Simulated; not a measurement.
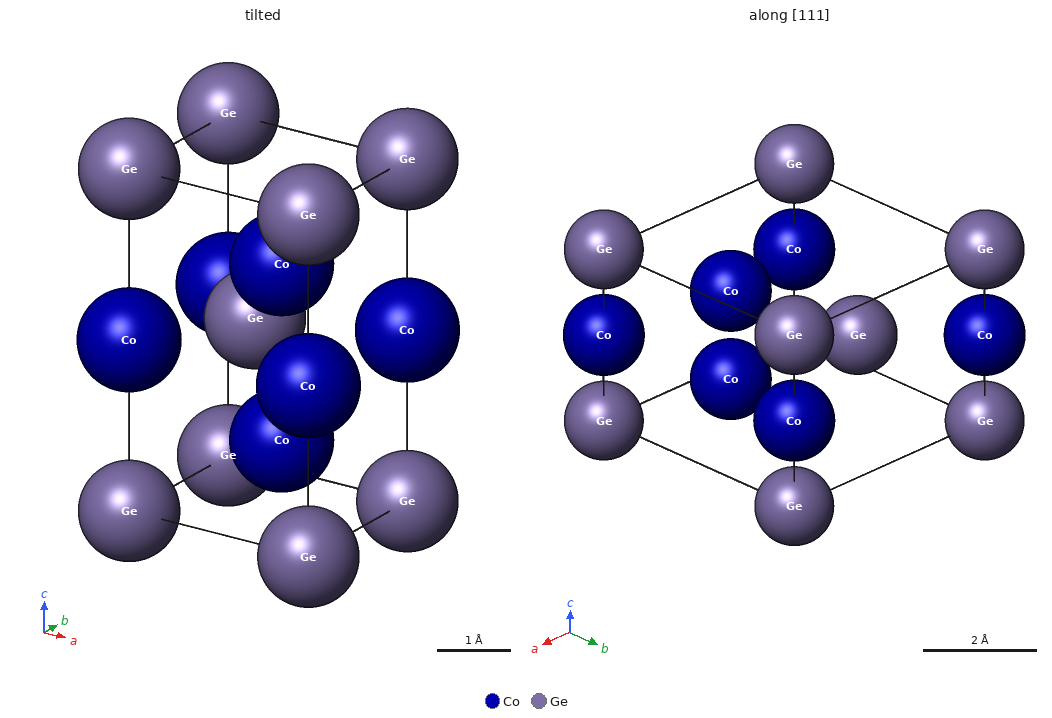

View slightly off an axis and along [111], drawn as a spheres-only model. The conventional unit cell is drawn as a box.

- Its composition is Co3Ge2.
- It is primitive hexagonal, space group P-6m2 (No. 187).
- Atoms per cell: 5 (3 Co, 2 Ge).
- Co takes two kinds of site: 2i with six Ge and five Co (about 2.6 Å to Ge, 2.3 to 2.6 Å to Co); 1b with six Co and five Ge (about 2.6 Å to Co, 2.3 to 2.4 Å to Ge). Ge takes two kinds of site: 1a with eight Co at about 2.4 to 2.5 Å; 1d with nine Co at about 2.3 to 2.6 Å.

Origin of the cell: a structure listed in the Materials Project. Earlier steps of the study, as a rule a relaxation of our own, may have changed the cell and positions, so they can lie some per cent off the listed ones. It went into a calculation with the program.

Run time: the r2SCAN single point behind this (5 atoms in its input) needed 3 min of wall time on one thread of virtual AMD Turin (Zen 5), with a peak memory of 0.85 GiB. The host was shared, and the program was a development build.
